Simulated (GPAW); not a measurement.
# X-ray absorption near the As K edge of AsP beside the emission into the same level

AsP in the trigonal space group R3m; a = 3.685 Å and c = 9.979 Å. The absorbing As atom has six P at 2.45 to 3.00 Å as nearest neighbours. GPAW gave the spectrum, with LDA and dipole transitions into the empty bands. The core level stays filled, so the final states are those of the ground state. The lines are broadened by a Gaussian of 2.14 eV full width that widens to 3.5 eV at 25 eV.

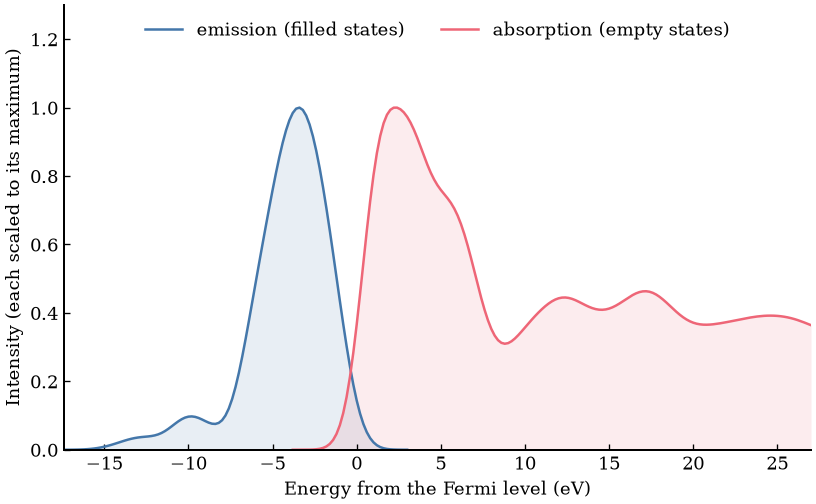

The emission is strongest 3.4 eV below the Fermi level, the absorption 2.3 eV above it. There is no gap on the mesh used, so the filled and empty parts meet. Both parts show the p character at the As atom: emission that of the filled bands, absorption that of the empty ones. Such bands belong to the neighbours as well. The missing core hole would change the absorption, in the first few eV most of all. The run says nothing on whether this crystal structure is the stable one.

Unless a measurement is named, the values are calculated.

Measured cost of the runs behind these results (GPAW, LDA, AsP, 2 atoms, cutoff 430 eV), all on 4 MPI ranks of Arm Neoverse V1, shared host:

| run | k-mesh | spectrum's k-mesh | empty bands | wall time |
| --- | --- | --- | --- | --- |
| SCF | 8×8×8 | – | – | 6.3 s |
| core-level spectrum | 11×11×11 | 8×8×8 | 27 | 56 s |
